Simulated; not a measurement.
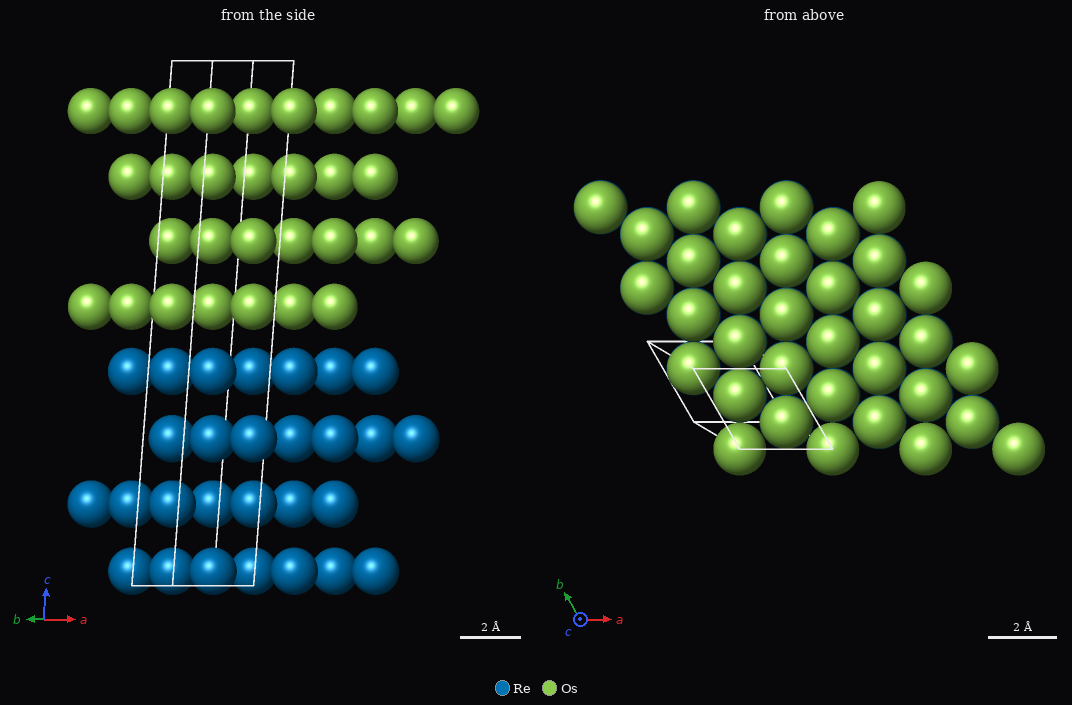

A spheres-only picture of a periodic stack of two materials, seen from the side and from above; the box is the simulation cell in a reduced setting, and 3×3 cells are drawn in the plane (a layer on the cell's face shows at both ends).

Q: Describe the two parts of the stack.

A: Re (1 1 1) (Fm-3m, 4 atoms) and Os (1 1 1) (Fm-3m, 4 atoms).

Q: Give the in-plane cell and the period of the stack.

A: The in-plane vectors are 2.74 and 2.74 Å long, those of Re, to which Os is strained; the stack repeats after 17.7 Å.

The atoms and the stacking vector were relaxed with DFT PBEsol, scalar-relativistic, plane waves, PAW, the in-plane cell held. The two parents, named as they started, are listed structures, not always the stable forms, and thin layers can change their stacking on relaxation.

Cost: the PBEsol cell relaxation behind this (8 atoms in its input) took 6.6 min of wall time on one thread (processor not recorded). The program was a development build.
